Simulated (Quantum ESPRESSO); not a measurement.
## Band-structure run of TiSi2

- system: TiSi2 (Immm, 3 atoms in the cell)
- method: Kohn-Sham DFT of a periodic cell, r2SCAN, SG15 PBE 1.2, no spin polarisation (Quantum ESPRESSO 7.5)

The structure derives from a Materials Project entry.

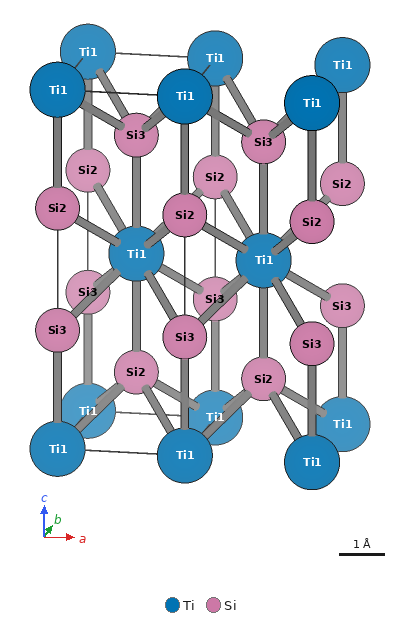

**Figure 1.** The structure as given in the input (ball-and-stick view of the cell 2 times as large as that of the calculation, set on its symmetry axes, repeated 2 × 1 × 1, seen slightly off an axis; atoms are numbered from 1 in the order of the input). An atom can appear more than once, as a periodic image.

Input file:
```
&CONTROL
  calculation = 'scf'
  prefix = 'pwscf'
  outdir = './tmp'
  pseudo_dir = './pseudo'
  tprnfor = .true.
  tstress = .true.
  disk_io = 'low'
/
&SYSTEM
  ibrav = 0
  celldm(1) = 8
  nat = 3
  ntyp = 2
  ecutwfc = 70
  nbnd = 16
  input_dft = 'r2scan'
  occupations = 'smearing'
  smearing = 'fd'
  degauss = 0.00367493
  nosym = .true.
/
&ELECTRONS
  conv_thr = 1d-08
  electron_maxstep = 120
  mixing_beta = 0.5
/
ATOMIC_SPECIES
Ti    47.8670 Ti_ONCV_PBE-1.2.upf
Si    28.0850 Si_ONCV_PBE-1.2.upf
CELL_PARAMETERS alat
 -0.3479155870787   0.4044320987194   0.9949604105240
  0.3479155870787  -0.4044320987194   0.9949604105240
  0.3479155870787   0.4044320987194  -0.9949604105240
ATOMIC_POSITIONS crystal
Ti     0.0000000000    0.0000000000    0.0000000000
Si     0.6700780000    0.6700780000    0.0000000000
Si     0.3299220000    0.3299220000    0.0000000000
K_POINTS automatic
10 10 10 0 0 0
```

File bands.in:
```
&CONTROL
  calculation = 'bands'
  prefix = 'pwscf'
  outdir = './tmp'
  pseudo_dir = './pseudo'
  disk_io = 'low'
  verbosity = 'high'
/
&SYSTEM
  ibrav = 0
  celldm(1) = 8
  nat = 3
  ntyp = 2
  ecutwfc = 70
  nbnd = 16
  input_dft = 'r2scan'
  occupations = 'smearing'
  smearing = 'fd'
  degauss = 0.00367493
  nosym = .true.
/
&ELECTRONS
  conv_thr = 1d-08
  electron_maxstep = 120
  mixing_beta = 0.5
  diago_full_acc = .true.
  startingwfc = 'random'
/
ATOMIC_SPECIES
Ti    47.8670 Ti_ONCV_PBE-1.2.upf
Si    28.0850 Si_ONCV_PBE-1.2.upf
CELL_PARAMETERS alat
 -0.3479155870787   0.4044320987194   0.9949604105240
  0.3479155870787  -0.4044320987194   0.9949604105240
  0.3479155870787   0.4044320987194  -0.9949604105240
ATOMIC_POSITIONS crystal
Ti     0.0000000000    0.0000000000    0.0000000000
Si     0.6700780000    0.6700780000    0.0000000000
Si     0.3299220000    0.3299220000    0.0000000000
K_POINTS crystal
60
 0.0000000000  0.0000000000  0.0000000000 1
-0.0467614407  0.0467614407  0.0467614407 1
-0.0935228815  0.0935228815  0.0935228815 1
-0.1402843222  0.1402843222  0.1402843222 1
-0.1870457629  0.1870457629  0.1870457629 1
-0.2338072037  0.2338072037  0.2338072037 1
-0.2805686444  0.2805686444  0.2805686444 1
-0.3327419898  0.3327419898  0.2283952990 1
-0.3849153352  0.3849153352  0.1762219536 1
-0.4370886807  0.4370886807  0.1240486082 1
-0.4892620261  0.4892620261  0.0718752627 1
-0.5000000000  0.5000000000  0.0000000000 1
-0.7500000000  0.2500000000  0.2500000000 1
-0.7000000000  0.2000000000  0.3000000000 1
-0.6500000000  0.1500000000  0.3500000000 1
-0.6000000000  0.1000000000  0.4000000000 1
-0.5500000000  0.0500000000  0.4500000000 1
-0.5000000000  0.0000000000  0.5000000000 1
-0.6097156778 -0.1402843222  0.6097156778 1
-0.7194313556 -0.2805686444  0.7194313556 1
-0.6755450845 -0.3244549155  0.6755450845 1
-0.6316588134 -0.3683411866  0.6316588134 1
-0.5877725422 -0.4122274578  0.5877725422 1
-0.5438862711 -0.4561137289  0.5438862711 1
-0.5000000000 -0.5000000000  0.5000000000 1
-0.3750000000 -0.3750000000  0.3750000000 1
-0.2500000000 -0.2500000000  0.2500000000 1
-0.1250000000 -0.1250000000  0.1250000000 1
 0.0000000000  0.0000000000  0.0000000000 1
-0.0416152312  0.0416152312 -0.0416152312 1
-0.0832304624  0.0832304624 -0.0832304624 1
-0.1248456936  0.1248456936 -0.1248456936 1
-0.1664609248  0.1664609248 -0.1664609248 1
-0.2080761560  0.2080761560 -0.2080761560 1
-0.2496913871  0.2496913871 -0.2496913871 1
-0.2913066183  0.2913066183 -0.2913066183 1
-0.3956533092  0.1456533092 -0.1456533092 1
-0.5000000000  0.0000000000  0.0000000000 1
-0.5312500000  0.0312500000  0.0312500000 1
-0.5625000000  0.0625000000  0.0625000000 1
-0.5937500000  0.0937500000  0.0937500000 1
-0.6250000000  0.1250000000  0.1250000000 1
-0.6562500000  0.1562500000  0.1562500000 1
-0.6875000000  0.1875000000  0.1875000000 1
-0.7187500000  0.2187500000  0.2187500000 1
-0.7500000000  0.2500000000  0.2500000000 1
-0.5107379739  0.5107379739 -0.0718752627 1
-0.4793906374  0.4793906374 -0.1032225993 1
-0.4480433009  0.4480433009 -0.1345699358 1
-0.4166959644  0.4166959644 -0.1659172723 1
-0.3853486279  0.3853486279 -0.1972646088 1
-0.3540012914  0.3540012914 -0.2286119453 1
-0.3226539548  0.3226539548 -0.2599592818 1
-0.2913066183  0.2913066183 -0.2913066183 1
-0.7086933817 -0.2913066183  0.2913066183 1
-0.6669547053 -0.3330452947  0.3330452947 1
-0.6252160290 -0.3747839710  0.3747839710 1
-0.5834773527 -0.4165226473  0.4165226473 1
-0.5417386763 -0.4582613237  0.4582613237 1
-0.5000000000 -0.5000000000  0.5000000000 1
```

Hardware: 2 threads of Arm Neoverse V1, 24 GiB of memory available, shared host.

Launched with:
```bash
OMP_NUM_THREADS=1 mpirun -n 2 pw.x -nk 2 -in pw.in > pw.out
OMP_NUM_THREADS=1 mpirun -n 2 pw.x -nk 2 -in bands.in > bands.out
```

Log:
```
This program is part of the open-source Quantum ESPRESSO suite
     for quantum simulation of materials; please cite
         "P. Giannozzi et al., J. Phys.:Condens. Matter 21 395502 (2009);
         "P. Giannozzi et al., J. Phys.:Condens. Matter 29 465901 (2017);
         "P. Giannozzi et al., J. Chem. Phys. 152 154105 (2020);
          URL
     in publications or presentations arising from this work. More details at

     IMPORTANT: XC functional enforced from input :
     Exchange-correlation= R2SCAN
                           (   0   0   0   0   0 497 498)
     Any further DFT definition will be discarded
     Please, verify this is what you really want

     K-points division:     npool     =       2
     Subspace diagonalization in iterative solution of the eigenvalue problem:
     a serial algorithm will be used

     G-vector sticks info
     --------------------
     sticks:   dense  smooth     PW     G-vecs:    dense   smooth      PW
     Sum        1517    1517    529                22681    22681    4735

     Using Slab Decomposition

     bravais-lattice index     =            0
     lattice parameter (alat)  =       8.0000  a.u.
     unit-cell volume          =     286.7182 (a.u.)^3
     number of atoms/cell      =            3
     number of atomic types    =            2
     number of electrons       =        20.00
     number of Kohn-Sham states=           16
     kinetic-energy cutoff     =      70.0000  Ry
     charge density cutoff     =     280.0000  Ry
     scf convergence threshold =      1.0E-08
     mixing beta               =       0.5000
     number of iterations used =            8  plain     mixing
     Exchange-correlation= R2SCAN
                           (   0   0   0   0   0 497 498)

     celldm(1)=   8.000000  celldm(2)=   0.000000  celldm(3)=   0.000000
     celldm(4)=   0.000000  celldm(5)=   0.000000  celldm(6)=   0.000000

     crystal axes: (cart. coord. in units of alat)
               a(1) = (  -0.347916   0.404432   0.994960 )
               a(2) = (   0.347916  -0.404432   0.994960 )
               a(3) = (   0.347916   0.404432  -0.994960 )

     reciprocal axes: (cart. coord. in units 2 pi/alat)
               b(1) = ( -0.000000  1.236301  0.502533 )
               b(2) = (  1.437130 -0.000000  0.502533 )
               b(3) = (  1.437130  1.236301  0.000000 )

     PseudoPot. # 1 for Ti read from file:
     Ti_ONCV_PBE-1.2.upf
     Pseudo is Norm-conserving, Zval = 12.0
     Generated using ONCVPSP code by D. R. Hamann
     Using radial grid of  602 points,  6 beta functions with:
                l(1) =   0
                l(2) =   0
                l(3) =   1
                l(4) =   1
                l(5) =   2
                l(6) =   2

     PseudoPot. # 2 for Si read from file:
     Si_ONCV_PBE-1.2.upf
     Pseudo is Norm-conserving, Zval =  4.0
     Generated using ONCVPSP code by D. R. Hamann
     Using radial grid of  602 points,  4 beta functions with:
                l(1) =   0
                l(2) =   0
                l(3) =   1
                l(4) =   1

     atomic species   valence    mass     pseudopotential
     Ti               12.00    47.86700     Ti( 1.00)
     Si                4.00    28.08500     Si( 1.00)

     No symmetry found

   Cartesian axes

     site n.     atom                  positions (alat units)
         1        Ti     tau(   1) = (   0.0000000   0.0000000   0.0000000  )
         2        Si     tau(   2) = (   0.0000000   0.0000000   1.3334022  )
         3        Si     tau(   3) = (  -0.0000000   0.0000000   0.6565187  )

     number of k points=   504  Fermi-Dirac smearing, width (Ry)=  0.0037

     Number of k-points >= 100: set verbosity='high' to print them.

     Dense  grid:    22681 G-vectors     FFT dimensions: (  50,  50,  50)

     WARNING: libxc functional with ID  497 depends
      on external parameters: check the user_guide of
      QE if you need to modify them or to check their
      default values.

     WARNING: libxc functional with ID  498 depends
      on external parameters: check the user_guide of
      QE if you need to modify them or to check their
      default values.

     Initial potential from superposition of free atoms

     starting charge      19.7978, renormalised to      20.0000
     Starting wfcs are random

     Self-consistent Calculation

     iteration #  1     ecut=    70.00 Ry     beta= 0.50
     Davidson diagonalization with overlap
     ethr =  1.00E-02,  avg # of iterations = 10.2

     total energy              =    -131.15942101 Ry
     estimated scf accuracy    <      12.11862625 Ry

     iteration #  2     ecut=    70.00 Ry     beta= 0.50
     Davidson diagonalization with overlap
     ethr =  1.00E-02,  avg # of iterations =  1.0

     total energy              =    -131.17828002 Ry
     estimated scf accuracy    <       2.55906089 Ry

     iteration #  3     ecut=    70.00 Ry     beta= 0.50
     Davidson diagonalization with overlap
     ethr =  1.00E-02,  avg # of iterations =  1.0

     total energy              =    -131.16502765 Ry
     estimated scf accuracy    <       1.25862615 Ry

     iteration #  4     ecut=    70.00 Ry     beta= 0.50
     Davidson diagonalization with overlap
     ethr =  6.29E-03,  avg # of iterations =  1.0

     total energy              =    -131.24377678 Ry
     estimated scf accuracy    <       0.02348804 Ry

     iteration #  5     ecut=    70.00 Ry     beta= 0.50
     Davidson diagonalization with overlap
     ethr =  1.17E-04,  avg # of iterations =  5.0

     total energy              =    -131.24787816 Ry
     estimated scf accuracy    <       0.00564075 Ry

     iteration #  6     ecut=    70.00 Ry     beta= 0.50
     Davidson diagonalization with overlap
     ethr =  2.82E-05,  avg # of iterations =  2.5

     total energy              =    -131.24818748 Ry
     estimated scf accuracy    <       0.00041267 Ry

     iteration #  7     ecut=    70.00 Ry     beta= 0.50
     Davidson diagonalization with overlap
     ethr =  2.06E-06,  avg # of iterations =  4.6

     total energy              =    -131.24823255 Ry
     estimated scf accuracy    <       0.00001980 Ry

     iteration #  8     ecut=    70.00 Ry     beta= 0.50
     Davidson diagonalization with overlap
     ethr =  9.90E-08,  avg # of iterations =  1.7

     total energy              =    -131.24823356 Ry
     estimated scf accuracy    <       0.00000322 Ry

     iteration #  9     ecut=    70.00 Ry     beta= 0.50
     Davidson diagonalization with overlap
     ethr =  1.61E-08,  avg # of iterations =  2.0

     total energy              =    -131.24823381 Ry
     estimated scf accuracy    <       0.00000068 Ry

     iteration # 10     ecut=    70.00 Ry     beta= 0.50
     Davidson diagonalization with overlap
     ethr =  3.42E-09,  avg # of iterations =  1.3

     End of self-consistent calculation

     Number of k-points >= 100: set verbosity='high' to print the bands.

     the Fermi energy is    12.5818 ev

!    total energy              =    -131.24823386 Ry
     estimated scf accuracy    <          9.5E-09 Ry
     smearing contrib. (-TS)   =      -0.00063891 Ry
     internal energy E=F+TS    =    -131.24759495 Ry

     The total energy is F=E-TS. E is the sum of the following terms:
     one-electron contribution =     -45.68584502 Ry
     hartree contribution      =      31.35678499 Ry
     xc contribution           =     -19.36792434 Ry
     ewald contribution        =     -97.55061058 Ry

     convergence has been achieved in  10 iterations

     Forces acting on atoms (cartesian axes, Ry/au):

     atom    1 type  1   force =    -0.00000014    0.00000025    0.00000000
     atom    2 type  2   force =     0.00000017   -0.00000031   -0.00302271
     atom    3 type  2   force =    -0.00000004    0.00000006    0.00302270

     Total force =     0.004275     Total SCF correction =     0.000013

     Computing stress (Cartesian axis) and pressure

          total   stress  (Ry/bohr**3)                   (kbar)     P=      -12.51
  -0.00007606  -0.00000001   0.00000000          -11.19       -0.00        0.00
  -0.00000001  -0.00010137  -0.00000000           -0.00      -14.91       -0.00
   0.00000000  -0.00000000  -0.00007761            0.00       -0.00      -11.42

=------------------------------------------------------------------------------=
   JOB DONE.
=------------------------------------------------------------------------------=
```

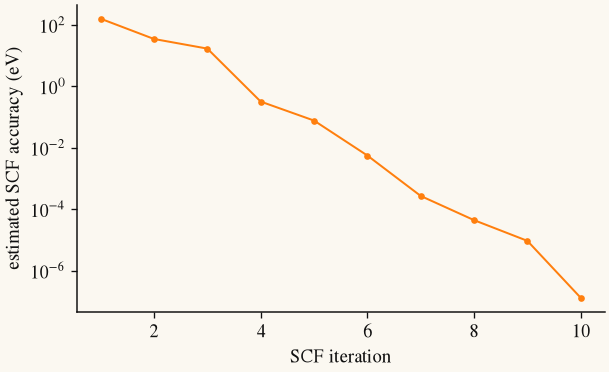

**Figure 2.** Convergence of the self-consistent field: estimated SCF accuracy against the iteration. The field takes 10 iterations in all.

Summary:

| quantity | value |
| --- | --- |
| outcome | converged |
| space group (tolerance 0.01 Å) | Immm (71) |
| electrons treated | 20 |
| free energy | −1785.7232 eV |
| Fermi energy | 12.582 eV |
| gap on the k-point mesh | none (metallic) |
| pressure | −1.25 GPa |
| largest force (length of the vector) | 0.078 eV/Å |
| wall time | 28 min (CPU time 55 min) |
| peak memory | 0.54 GiB |

Further notes kept with the run: potentials made for another functional. Points of doubt noted for this run: potentials made for another functional.
